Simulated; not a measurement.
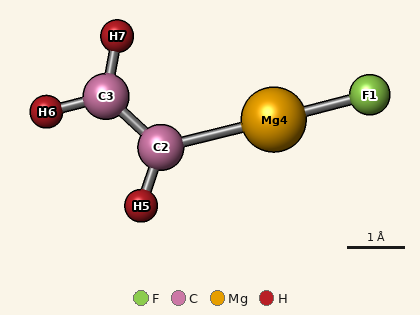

*The structure (ball-and-stick view, seen on its broad side; atoms are numbered from 1 in the order of the input). Sticks mark near contacts.*

**Run report: C₂H₃FMg, single-point calculation**

The run: single-point calculation of C₂H₃FMg. Method and program: RKS PBE-D4/def2-TZVPP.

The geometry comes from this level: PBE0-D4/def2-TZVP.

## Input
```yaml
crystal:
  periodic: [false, false, false]
  atoms:
    - {symbol: F, position_ang: [-2.566244, 2.891349, -1.177798]}
    - {symbol: C, position_ang: [-0.120852, 0.073831, -0.377585]}
    - {symbol: C, position_ang: [1.005775, 0.262497, 0.315348]}
    - {symbol: Mg, position_ang: [-1.447262, 1.586610, -0.814254]}
    - {symbol: H, position_ang: [-0.289950, -0.955907, -0.701408]}
    - {symbol: H, position_ang: [1.702306, -0.545815, 0.540532]}
    - {symbol: H, position_ang: [1.307605, 1.234238, 0.703390]}
basis:
  gaussian: {orbitals: def2-TZVPP}
hamiltonian: {xc: pbe, dispersion: d4}
```

Command:
```bash
dft run in.yaml --threads 2 --pin off --events-out ev --progress --plain --max-ram 4352MiB
```

## Log
```
Functional definition: PBE
  name "PBE"
  cite "Perdew, Burke & Ernzerhof, Phys. Rev. Lett. 77, 3865 (1996) doi:10.1103/PhysRevLett.77.3865"
  parent pbe
  parameter kappa = 0.804
  parameter beta = 0.06672455060314922
  exchange = pbe_x(kappa = kappa, mu = beta*pi^2/3)
  correlation = pbe_c(beta = beta)
981 factors; their error is unknown
mean field evaluation 1: about -10263.8349 eV, gradient 8.0e1 eV
mean field evaluation 2: about -10191.1258 eV, gradient 1.9e2 eV
mean field evaluation 4: about -10277.0351 eV, gradient 2.4e1 eV
mean field evaluation 8: about -10278.1555 eV, gradient 9.6e-2 eV
mean field evaluation 16: about -10278.1341 eV, gradient 7.6e-5 eV
mean field -10278.13410657 eV, -377.7144616469 hartree, gradient 7.6e-5 eV, S^2 0.000000; 0 other end points of the search recorded, 0 dependent functions left out
reference -10278.13415513 eV, -377.7144634314 hartree; 18, 18 occupied and 149, 149 virtual orbitals, 981 factors
Total energy: -10278.22880818 eV, -377.7179418667 hartree
```

## Summary

| quantity | value |
| --- | --- |
| outcome | converged |
| total energy | −10278.2288 eV |
| mean-field energy | −10278.1342 eV |
| dispersion energy | −0.0947 eV |
| SCF solution under orbital rotations | stable |
| hardware | 2 threads of Arm Neoverse V2, 23 GiB of memory available, shared host |
| wall time | 1.5 s (CPU time 2.8 s) |
| peak memory | 0.16 GiB |
